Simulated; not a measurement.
## The (110) face of CsCl-type AlNi (12-atom slab): surface electronic structure

Wanted: the bands by layer, the work function or ionisation potential, and valence spectra of the (110) face of CsCl-type AlNi (12-atom slab).

From the literature, measured:
- Work function, clean surface: 4.81 eV (photoemission low-energy cutoff; clean sputtered and annealed single crystal). “The Static and Dynamic Lattice Changes Induced by Hydrogen Adsorption on NiAl(110)”, 2002, arxiv:cond-mat/0205623.
- Band energy, Sigma4 surface state at Gamma-bar against Fermi level, clean surface: -1.1 eV (ARUPS, normal emission, 17 eV photons; clean single crystal). “The Static and Dynamic Lattice Changes Induced by Hydrogen Adsorption on NiAl(110)”, 2002, arxiv:cond-mat/0205623.

Calculated with an electronic-structure code; DFT, PBEsol, plane-wave PAW, scalar-relativistic; PAW set soft_1.

## Step 1: The starting structure

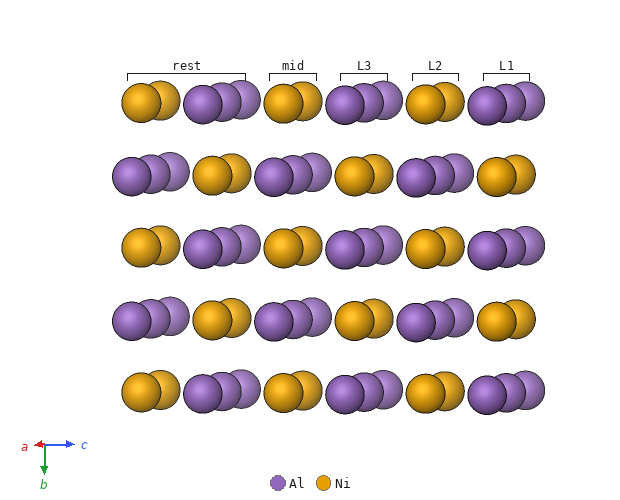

The cell as given, from the side, with the c axis across the page (aluminium purple, nickel orange). 2×2×1 cells are drawn. Some periodic images of atoms are drawn too.

The cell holds 12 atoms: 6 Al and 6 Ni. Cell: a = 2.881 Å, b = 4.074 Å, c = 26.186 Å, α = 90.0°, β = 90.0°, γ = 90.0°. It derives from AlNi. How the cell was made: stoichiometric; both faces alike; atoms in the cell: 12. Regions: L1, 2 atoms (1 Ni and 1 Al); L2, 2 atoms (1 Ni and 1 Al); L3, 2 atoms (1 Al and 1 Ni); mid, 2 atoms (1 Al and 1 Ni); rest, 4 atoms (2 Al and 2 Ni). Vacuum lies along c.

## Step 2: Relaxation

Levels and vacuum steps follow bond lengths, so the atoms are relaxed first. 4 atoms are held to stand for the bulk.

input.yaml reads:

```yaml
crystal:
  lattice:
    - [2.881, 0.0, 0.0]
    - [0.0, 4.0743492732, 0.0]
    - [0.0, 0.0, 26.185873183]
  atoms:
    - { symbol: Al, position: [1.0, 0.0, 0.694491761] }
    - { symbol: Ni, position: [0.5, 0.5, 0.694491761], spin: 1.0 }
    - { symbol: Al, position: [1.0, 0.5, 0.616695057] }
    - { symbol: Ni, position: [0.5, 0.0, 0.616695057], spin: 1.0 }
    - { symbol: Al, position: [1.0, 0.0, 0.538898352] }
    - { symbol: Ni, position: [0.5, 0.5, 0.538898352], spin: 1.0 }
    - { symbol: Al, position: [1.0, 0.5, 0.461101648] }
    - { symbol: Ni, position: [0.5, 0.0, 0.461101648], spin: 1.0 }
    - { symbol: Al, position: [1.0, 0.0, 0.383304943] }
    - { symbol: Ni, position: [0.5, 0.5, 0.383304943], spin: 1.0 }
    - { symbol: Al, position: [1.0, 0.5, 0.305508239] }
    - { symbol: Ni, position: [0.5, 0.0, 0.305508239], spin: 1.0 }
magnetization:
  spin_polarized: true
kpoints:
  mp_grid: { grid: [10, 8, 1] }
scf:
  occupations: { method: fermi_dirac, width: 0.05 }
  n_extra_bands: 11
hamiltonian:
  xc: pbesol
  pseudopotentials: { kind: paw, paw: { folder: soft_1 }, xc_functional: pbe }
output:
  forces: true
  write_potential: true
  volumetric_format: []
relax:
  f_tol: 0.03
  max_steps: 45
  constraints: [{ sites: [4, 5, 6, 7] }]
```

Started as:

```console
> dft run input.yaml --threads 4 --pin off --max-ram 11264MiB --backend cpu --events-out ev --progress --plain --runs-dir out
```

Numbers of over 12 decimals in the logs are rounded to 6 here.

The log of the run:

```text
Warning: the band count 74 (scf.n_extra_bands) hosts the net moment |M| = 6.0000 μB (N_el = 126) but caps the reachable moment at 2·n_bands − N_el = 22.0000 μB, below the 80 bands that the automatic rule leaves for it — a moment growing past the seed, or the majority channel's smearing tail, pins there with fewer empty majority states than that count leaves; raise or omit scf.n_extra_bands unless the cap is intended
scf.n_extra_bands = 11 over 63 filled bands (N_el = 126.0): the run solves 74 bands
Engine: dft, x86_64-unknown-linux-gnu
Pseudopotentials: kind: paw
Pseudopotential: Al, paw, valence charge 3, recommended cutoff 420 eV (normal), soft_1/Al.paw
Pseudopotential: Ni, paw, valence charge 18, recommended cutoff 420 eV (normal), soft_1/Ni.paw
Functional definition: PBEsol
  exchange = pbesol_x
  correlation = pbesol_c
Crystal: 12 atoms, lattice volume = 307.375 Å³
Basis set: ecut = 420 eV, 6003 PW (Γ), exchange–correlation on 40×60×360 points (8 copies of the dense FFT grid, shifted against one another)
Bands: 74, of which v1, the nominal top of the filled ones, is band 63 counted from 1 (62 counted from 0)
Symmetry: 8 space group operations
Space group: Pmma (ITA 51), of the structure as read, at distance tolerance 6.7e-5 Å
Magnetic group: BNS 51.289 (UNI 387), of the structure as read, at distance tolerance 6.7e-5 Å
k-points: 30 of 80
Non-local potential: Al, projectors of the file, l = 0: 2, l = 1: 2, l = 2: 1
Non-local potential: Ni, projectors of the file, l = 0: 3, l = 1: 2, l = 2: 3, l = 3: 1
PAW form: soft (Blöchl's): semilocal exchange-correlation on the pseudo side does not see the compensation charge
PAW frozen core: Al, regenerated for the run's functional, and the local potential with it (the file was generated under x = pbe(κ = 0.804, μ = 0.219515), c = pbe(β = 0.066725))
PAW frozen core: Ni, regenerated for the run's functional, and the local potential with it (the file was generated under x = pbe(κ = 0.804, μ = 0.219515), c = pbe(β = 0.066725))
PAW one-centre angular grid: Al, 110 points (default); XC on 64 Gauss nodes
PAW one-centre angular grid: Ni, 590 points (default); XC on 64 Gauss nodes
Initial density: superposition of atomic densities (neutral atoms: chi_scale 0, normalization atom)
Starting moments: Σ|m| = 6 μB on 6 of 12 sites
Initial wavefunctions: pseudopotential atomic-orbital guess
Functional: x = pbesol(κ = 0.804, μ = 0.123457), c = pbesol(β = 0.046)
SCF iter   1: F=—  HF=-37973.424129 eV  |F-HF|=—  |Δ(HF+E_count)|=         —  Δρ=2.73e-2 (↑2.73e-2 ↓1.99e-2)  dr2=1.05e1  dr2_m=9.53e-1  M=3.690 μB ∫|m|=4.305 μB  β_m=0.30  ethr=3.10e-3  ⟨swp⟩=11.2  Hψ=24048  notcnv=0  defer=2
Mixer restart at iter 1: flushing history
preconditioner: auto → LDOS  [metal: Δε(μ)=0.004 eV  Ē_g=5.597 eV  σ=0.050 eV  W_gap=0.02  n_scr=62 (ndim 8)  ℏωp=18.7 eV  f_vac=0.467  D(μ)=10.24/eV (n_scr^D=68)]
spin=Collinear: LDOS preconditioning applied to the charge; magnetization (m = ρ↑ − ρ↓) channel mixes plain (no charge-response kernel on spin).
SCF iter   2: F=—  HF=-37976.099571 eV  |F-HF|=—  |Δ(HF+E_count)|=    2.68e0  Δρ=2.27e-2 (↑2.27e-2 ↓1.85e-2)  dr2=3.49e0  dr2_m=1.00e0  M=3.106 μB ∫|m|=3.792 μB  β_m=0.63  ethr=3.10e-3  ⟨swp⟩=2.2  Hψ=5960  notcnv=0  defer=151
SCF iter   3: F=—  HF=-37981.830426 eV  |F-HF|=—  |Δ(HF+E_count)|=    5.73e0  Δρ=2.17e-2 (↑2.17e-2 ↓1.14e-2)  dr2=3.20e-1  dr2_m=7.20e-1  M=1.624 μB ∫|m|=2.223 μB  β_m=0.82  ethr=2.77e-3  ⟨swp⟩=4.6  Hψ=8029  notcnv=0  defer=151
SCF iter   4: F=—  HF=-37982.271095 eV  |F-HF|=—  |Δ(HF+E_count)|=   4.41e-1  Δρ=2.03e-2 (↑6.35e-3 ↓2.03e-2)  dr2=5.64e-1  dr2_m=4.10e-1  M=0.983 μB ∫|m|=1.381 μB  β_m=0.67  ethr=2.54e-4  ⟨swp⟩=3.9  Hψ=11227  notcnv=0  defer=170
SCF iter   5: F=—  HF=-37982.485106 eV  |F-HF|=—  |Δ(HF+E_count)|=   2.14e-1  Δρ=9.49e-3 (↑9.49e-3 ↓3.51e-3)  dr2=3.50e-1  dr2_m=3.82e-2  M=0.329 μB ∫|m|=0.445 μB  β_m=0.70  ethr=2.54e-4  ⟨swp⟩=3.1  Hψ=9401  notcnv=0  defer=170
SCF iter   6: F=—  HF=-37982.389975 eV  |F-HF|=—  |Δ(HF+E_count)|=   9.51e-2  Δρ=3.90e-3 (↑1.98e-3 ↓3.90e-3)  dr2=3.74e-2  dr2_m=1.20e-2  M=-0.077 μB ∫|m|=0.188 μB  β_m=0.69  ethr=2.54e-4  ⟨swp⟩=2.7  Hψ=7672  notcnv=0  defer=165
SCF iter   7: F=—  HF=-37982.414986 eV  |F-HF|=—  |Δ(HF+E_count)|=         —  Δρ=2.55e-3 (↑2.25e-3 ↓2.55e-3)  dr2=2.59e-3  dr2_m=1.55e-2  M=0.003 μB ∫|m|=0.061 μB  β_m=0.69  ethr=2.96e-5  ⟨swp⟩=2.2  Hψ=7433  notcnv=0  defer=165
SCF iter   8: F=—  HF=-37982.426017 eV  |F-HF|=—  |Δ(HF+E_count)|=   1.10e-2  Δρ=1.60e-3 (↑1.07e-3 ↓1.60e-3)  dr2=1.80e-3  dr2_m=4.62e-3  M=0.020 μB ∫|m|=0.039 μB  β_m=0.63  ethr=2.06e-6  ⟨swp⟩=2.9  Hψ=8379  notcnv=0  defer=165
SCF iter   9: F=—  HF=-37982.427359 eV  |F-HF|=—  |Δ(HF+E_count)|=   1.34e-3  Δρ=1.12e-3 (↑1.12e-3 ↓6.90e-4)  dr2=3.14e-3  dr2_m=1.65e-3  M=-0.002 μB ∫|m|=0.023 μB  β_m=0.67  ethr=1.43e-6  ⟨swp⟩=2.6  Hψ=8695  notcnv=0  defer=165
SCF iter  10: F=—  HF=-37982.426804 eV  |F-HF|=—  |Δ(HF+E_count)|=   5.55e-4  Δρ=9.98e-4 (↑7.50e-4 ↓9.98e-4)  dr2=2.44e-4  dr2_m=2.10e-3  M=-0.011 μB ∫|m|=0.028 μB  β_m=0.60  ethr=1.43e-6  ⟨swp⟩=2.3  Hψ=7100  notcnv=0  defer=165
SCF iter  11: F=—  HF=-37982.426799 eV  |F-HF|=—  |Δ(HF+E_count)|=   4.91e-6  Δρ=1.31e-4 (↑9.70e-5 ↓1.31e-4)  dr2=2.63e-5  dr2_m=2.76e-5  M=-0.001 μB ∫|m|=0.005 μB  β_m=0.57  ethr=1.94e-7  ⟨swp⟩=2.9  Hψ=8476  notcnv=0  defer=165
SCF iter  12: F=—  HF=-37982.426799 eV  |F-HF|=—  |Δ(HF+E_count)|=   5.54e-8  Δρ=2.86e-5 (↑2.86e-5 ↓1.65e-5)  dr2=1.88e-6  dr2_m=7.71e-7  M=0.000 μB ∫|m|=0.001 μB  β_m=0.67  ethr=2.09e-8  ⟨swp⟩=2.1  Hψ=6944  notcnv=0  defer=165
SCF iter  13: F=—  HF=-37982.426808 eV  |F-HF|=—  |Δ(HF+E_count)|=   9.68e-6  Δρ=3.73e-5 (↑3.73e-5 ↓1.16e-5)  dr2=1.85e-6  dr2_m=1.49e-6  M=-0.000 μB ∫|m|=0.001 μB  β_m=0.67  ethr=1.49e-9  ⟨swp⟩=2.5  Hψ=8094  notcnv=0  defer=165
SCF iter  14: F=—  HF=-37982.426809 eV  |F-HF|=—  |Δ(HF+E_count)|=   9.94e-7  Δρ=1.12e-5 (↑9.73e-6 ↓1.12e-5)  dr2=7.22e-7  dr2_m=3.67e-8  M=0.000 μB ∫|m|=0.000 μB  β_m=0.56  ethr=1.47e-9  ⟨swp⟩=2.2  Hψ=7827  notcnv=0  defer=165
SCF iter  15: F=-37982.426809 eV  HF=-37982.426809 eV  |F-HF|=1.05e-7  |Δ(HF+E_count)|=   2.33e-8  Δρ=3.35e-6 (↑3.35e-6 ↓2.14e-6)  dr2=1.41e-7  dr2_m=2.05e-9  M=0.000 μB ∫|m|=0.000 μB  ethr=5.73e-10  ⟨swp⟩=8.7  Hψ=36081  notcnv=0
[...]
preconditioner: auto → LDOS  [metal: Δε(μ)=0.010 eV  Ē_g=5.763 eV  σ=0.050 eV  W_gap=0.05  n_scr=28 (ndim 8)  ℏωp=18.7 eV  f_vac=0.478  D(μ)=5.61/eV (n_scr^D=32)]
spin=Collinear: LDOS preconditioning applied to the charge; magnetization (m = ρ↑ − ρ↓) channel mixes plain (no charge-response kernel on spin).
SCF iter   2: F=—  HF=-37982.575621 eV  |F-HF|=—  |Δ(HF+E_count)|=   2.19e-3  Δρ=9.15e-4 (↑9.15e-4 ↓7.31e-4)  dr2=1.65e-3  dr2_m=1.69e-3  M=0.001 μB ∫|m|=0.004 μB  β_m=0.55  ethr=6.57e-6  ⟨swp⟩=2.5  Hψ=8810  notcnv=0  defer=186
SCF iter   3: F=—  HF=-37982.575997 eV  |F-HF|=—  |Δ(HF+E_count)|=   3.76e-4  Δρ=4.16e-4 (↑3.93e-4 ↓4.16e-4)  dr2=3.10e-4  dr2_m=3.53e-4  M=0.000 μB ∫|m|=0.002 μB  β_m=0.59  ethr=1.31e-6  ⟨swp⟩=2.2  Hψ=7466  notcnv=0  defer=186
SCF iter   4: F=—  HF=-37982.576048 eV  |F-HF|=—  |Δ(HF+E_count)|=   5.10e-5  Δρ=9.33e-5 (↑9.33e-5 ↓9.24e-5)  dr2=4.97e-5  dr2_m=3.75e-6  M=0.000 μB ∫|m|=0.001 μB  β_m=0.54  ethr=2.46e-7  ⟨swp⟩=2.5  Hψ=8413  notcnv=0  defer=186
SCF iter   5: F=—  HF=-37982.576045 eV  |F-HF|=—  |Δ(HF+E_count)|=   3.42e-6  Δρ=1.52e-5 (↑1.52e-5 ↓1.48e-5)  dr2=1.87e-6  dr2_m=2.84e-7  M=0.000 μB ∫|m|=0.001 μB  β_m=0.58  ethr=3.94e-8  ⟨swp⟩=2.6  Hψ=7486  notcnv=0  defer=186
SCF iter   6: F=—  HF=-37982.576048 eV  |F-HF|=—  |Δ(HF+E_count)|=   3.75e-6  Δρ=9.43e-6 (↑7.72e-6 ↓9.43e-6)  dr2=4.26e-7  dr2_m=5.25e-8  M=0.000 μB ∫|m|=0.000 μB  β_m=0.55  ethr=1.48e-9  ⟨swp⟩=2.5  Hψ=8288  notcnv=0  defer=186
SCF iter   7: F=—  HF=-37982.576049 eV  |F-HF|=—  |Δ(HF+E_count)|=   4.43e-7  Δρ=3.00e-6 (↑3.00e-6 ↓2.51e-6)  dr2=2.67e-8  dr2_m=1.56e-8  M=0.000 μB ∫|m|=0.000 μB  β_m=0.66  ethr=3.38e-10  ⟨swp⟩=2.8  Hψ=8516  notcnv=0  defer=186
iter 8 did not close the SCF: its close was put off for a magnetic moment that had not settled (scf_convergence_deferred on its scf_iter line)
SCF iter   8: F=-37982.576049 eV  HF=-37982.576049 eV  |F-HF|=4.07e-8  |Δ(HF+E_count)|=   2.35e-7  Δρ=2.07e-6 (↑2.01e-6 ↓2.07e-6)  dr2=6.56e-8  dr2_m=1.60e-9  M=0.000 μB ∫|m|=0.000 μB  β_m=0.60  ethr=2.12e-11  ⟨swp⟩=7.3  Hψ=34051  notcnv=0
iter 9 did not close the SCF: its close was put off for a magnetic moment that had not settled (scf_convergence_deferred on its scf_iter line)
SCF iter   9: F=-37982.576049 eV  HF=-37982.576049 eV  |F-HF|=6.02e-9  |Δ(HF+E_count)|=   5.74e-9  Δρ=1.17e-6 (↑8.23e-7 ↓1.17e-6)  dr2=7.12e-9  dr2_m=2.66e-10  M=0.000 μB ∫|m|=0.000 μB  β_m=0.53  ethr=2.12e-11  ⟨swp⟩=7.1  Hψ=29593  notcnv=0
SCF iter  10: F=-37982.576049 eV  HF=-37982.576049 eV  |F-HF|=1.44e-8  |Δ(HF+E_count)|=   2.82e-9  Δρ=3.44e-7 (↑3.44e-7 ↓3.17e-7)  dr2=9.51e-10  dr2_m=5.25e-11  M=0.000 μB ∫|m|=0.000 μB  ethr=5.65e-12  ⟨swp⟩=6.9  Hψ=27606  notcnv=0
the starting moments were not kept: the SCF closed with an absolute magnetisation of 1.8e-5 μB, where they sum to 6 μB in size (6 sites). That is at most 0.1 of that sum. Measured as dr2_m measures the in/out step, that magnetisation stands 4.2e-11 eV from none, at or under the dr2_threshold of 1.0e-7 eV: it is no larger than a step whose dr2_m would equal this threshold.
SCF 4 converged in 10 iterations: F = -37982.576049 eV  dr2 = 9.51e-10
relax step   4: F+E_penalty+E_count = -37982.57604897 eV  Δ(F+E_penalty+E_count) = -1.793e-3 eV  max|allowed force component| = 2.933e-2 eV/Å  Δτ_max = 0.0185 Å  (10 SCF iters, accepted)
NSCF: frozen V_eff on 30 k-points
the band table was solved once a step of the walk had ended and its energy, with any forces and stress, was formed, with the checks that follow a solve (23085 applications of the Hamiltonian). They found nothing against the state; the energy, forces and stress were not computed again (output.eigenvalues in the input reference)
WARN: The output density's exchange-correlation potential varies sharply where the density is thin. Do not read a vacuum level from v_tot or v_xc, or from such a field of the output density. On a cell that repeats whose density bears no net charge and no dipole along the vacuum's axis use v_es (v_loc + v_h of the components); under efield.dipole_correction with no amplitude use v_es + v_field, which holds any externa [...]
SCF converged after 10 iterations
Magnetization: 0.0000 μB (63.0000 up, 63.0000 down)
Absolute magnetization: 0.0000 μB (∫|ρ↑−ρ↓|, with the PAW one-centre terms)
Spin contamination: 0.0000 ħ² per cell (⟨S²⟩ above its minimum at these occupations)
Per-site moments (μB) at R_I (Å): [(9.316109954780565e-8, 1.032190), (1.6667720173318829e-6, 0.985790), (-2.4442057533239192e-8, 0.985790), (-1.3820436459930478e-6, 1.016641), (2.678830902385213e-9, 1.016641), (1.0490934033826837e-6, 1.020624), (2.6788312044152328e-9, 1.016641), (1.0490934033084942e-6, 1.020624), (-2.4442057783600933e-8, 0.985790), (-1.3820436458509645e-6, 1.016641), (9.316109965914517e-8, 1.032190), (1.6667720169669379e-6, 0.985790)]
Free energy (F): -37982.576049 eV
Harris-Foulkes:  -37982.576049 eV  (|F-HF|=1.44e-8)
Internal energy: -37982.529752 eV  (E = F + TS)
E sigma→0 (E₀):  -37982.552901 eV
Entropy (-TS):   -0.046297 eV (-3.858 meV/atom)
Fermi energy:    3.825454 eV
--- Per-component energies (eV) ---
  E_band       = -3265.631387
  E_kinetic    = 2201.646986
  E_local      = -182335.788264  (includes V_loc(G=0)·N_el)
  E_nonlocal   = -631.308375
  E_hartree    = 91090.649996
  E_xc         = -902.881305
  E_vxc        = -1055.382176  (∫ρ·V_xc dr)
  E_paw        = -12485.413143  (= ΣΔE_a)
  E_vpaw       = -3626.102722  (= ΣTr[D̂ρ^β])
  E_aug_tail   = 0.005151  (compensation charges beyond the density's cutoff)
  E_ewald      = 65079.260631
  E_core_change = 1.298570  (= ΣΔE_core)
  E_smearing   = -0.046297  (= −TS)
  E_closure    = 0.000000  (closes the sum)
  Σ components = -37982.576049   (vs F -37982.576049, Δ=0.00e0)
--- Forces (eV/Å), atoms counted from 1 ---
  atom   1  Al     0.00000000     0.00000000    -0.01075414
  atom   2  Ni     0.00000000     0.00000000    -0.02751991
  atom   3  Al    -0.00000000     0.00000000     0.02933270
  atom   4  Ni     0.00000000     0.00000000     0.01945136
  atom   5  Al     0.00000000     0.00000000    -0.10925948
  atom   6  Ni    -0.00000000     0.00000000    -0.01739376
  atom   7  Al    -0.00000000     0.00000000     0.10925948
  atom   8  Ni    -0.00000000     0.00000000     0.01739376
  atom   9  Al     0.00000000     0.00000000    -0.02933270
  atom  10  Ni     0.00000000     0.00000000    -0.01945136
  atom  11  Al    -0.00000000     0.00000000     0.01075414
  atom  12  Ni     0.00000000     0.00000000     0.02751991
  max |Σ_I F_I| component: 2.08e-17 eV/Å
--- Band table (eV; the first three rows and the last of 60) ---
  k-point 0 ↑: bands = [... 59 lower, 2.5668, 2.5971, 2.6618, 3.3771, 4.3554, 5.5919, 5.7435, 6.1578, ... 7 higher]
  k-point 1 ↑: bands = [... 59 lower, 2.5786, 2.7389, 2.7862, 3.2423, 3.8297, 4.6944, 5.9778, 6.4308, ... 7 higher]
  k-point 2 ↑: bands = [... 59 lower, 2.6092, 2.8861, 2.9220, 3.4674, 3.4996, 3.8867, 4.7748, 6.3294, ... 7 higher]
  k-point 29 ↓: bands = [... 59 lower, 2.8913, 2.9215, 2.9215, 3.2291, 3.2291, 3.3667, 3.3667, 5.5871, ... 7 higher]
--- Relaxed structure (4 steps of the walk, 4 accepted, 0 SCFs on fresh bases) ---
  F+E_penalty+E_count = -37982.57604897 eV   max|allowed force component| = 2.933e-2 eV/Å
  atoms:
    - { symbol: Al, position: [1.000000, 0, 0.695815] }
    - { symbol: Ni, position: [0.500000, 0.5, 0.688541] }
    - { symbol: Al, position: [1.000000, 0.5, 0.615721] }
    - { symbol: Ni, position: [0.500000, 0, 0.615267] }
    - { symbol: Al, position: [1.000000, 0.0, 0.538898] }
    - { symbol: Ni, position: [0.500000, 0.5, 0.538898] }
    - { symbol: Al, position: [1.000000, 0.5, 0.461102] }
    - { symbol: Ni, position: [0.500000, 0.0, 0.461102] }
    - { symbol: Al, position: [1.000000, 0.0, 0.384279] }
    - { symbol: Ni, position: [0.500000, 0.5, 0.384733] }
    - { symbol: Al, position: [1.000000, 0.5, 0.304185] }
    - { symbol: Ni, position: [0.500000, 0.0, 0.311459] }
```

Run time: 72 s. Hardware: 4 threads of Intel Xeon 6975P-C (Granite Rapids), shared host; peak memory 1.5 GiB; 4.6 min of CPU time.

Relaxation path:

```tsv
step	energy less that of the first step (eV)	largest force component (eV/Å)
1	0.0000	0.7943
2	-0.1016	0.4762
3	-0.1474	0.1138
4	-0.1492	0.0293
```

The run keeps the 8 symmetry operations that it works with, so distortions that break them were not tested.

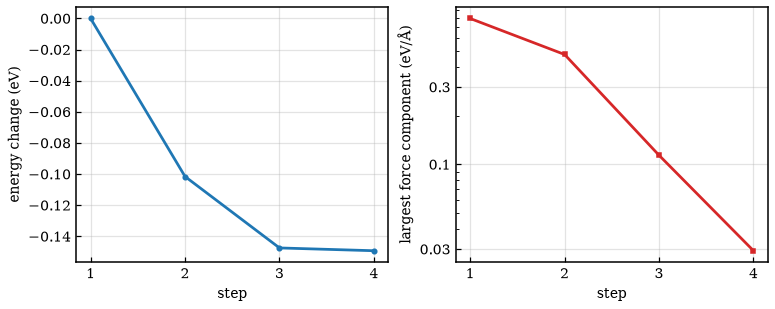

Energy and largest force along the relaxation.

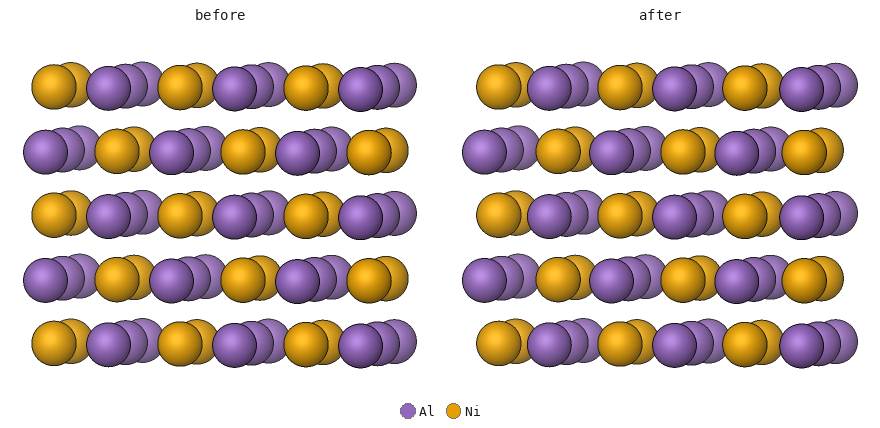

Before and after, at one scale.

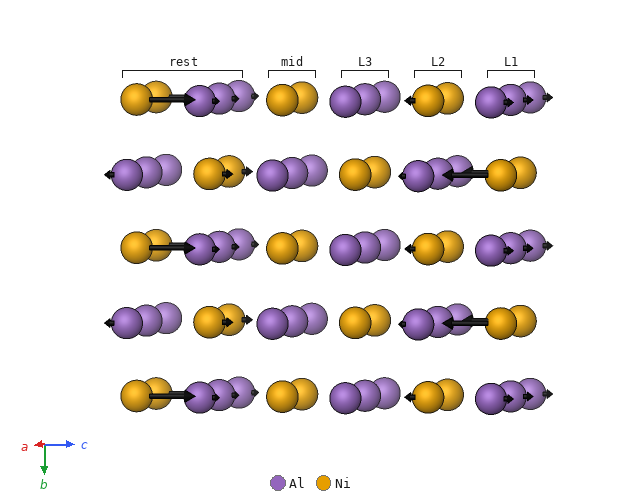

Displacements in the relaxation, exaggerated; the longest in the cell stands for 0.16 Å. 2×2×1 cells are drawn. Some periodic images of atoms are drawn too.

The atoms that moved most (Å):

```tsv
atom	dx	dy	dz	length
Ni12	0.000	0.000	0.156	0.156
Ni2	0.000	0.000	-0.156	0.156
Ni4	0.000	0.000	-0.037	0.037
Ni10	0.000	0.000	0.037	0.037
Al1	0.000	0.000	0.035	0.035
Al11	0.000	0.000	-0.035	0.035
Al9	0.000	0.000	0.026	0.026
Al3	0.000	0.000	-0.026	0.026
```

This step gave:

- free energy: -37982.5760 eV
- energy at zero smearing: -37982.5529 eV
- smearing term TS: 0.04630 eV
- Fermi energy: 3.825 eV
- symmetry operations: 8
- work function, upper face: 4.876 eV
- work function, lower face: 4.876 eV

The relaxation ends 12 meV an atom lower, with a largest force component of 0.029 eV/Å on the free atoms. The starting moments have collapsed: the run ends non-magnetic.

[end of part 1 of 3]

[Logs are printed without paths, hosts, clocks, repeated set-up lines and the standing remarks that a program may print on its own settings, such as how far it seeks lower states.]

[Hosts, paths, dates, database ids (printed as entryN), source tags and the programs' standing remarks are cut or masked in the printed files.]

[Maps of the electrostatic potential energy from the program leave out the sawtooth potential of an applied field or a dipole correction, so their vacuum need not be flat; work functions include it.]
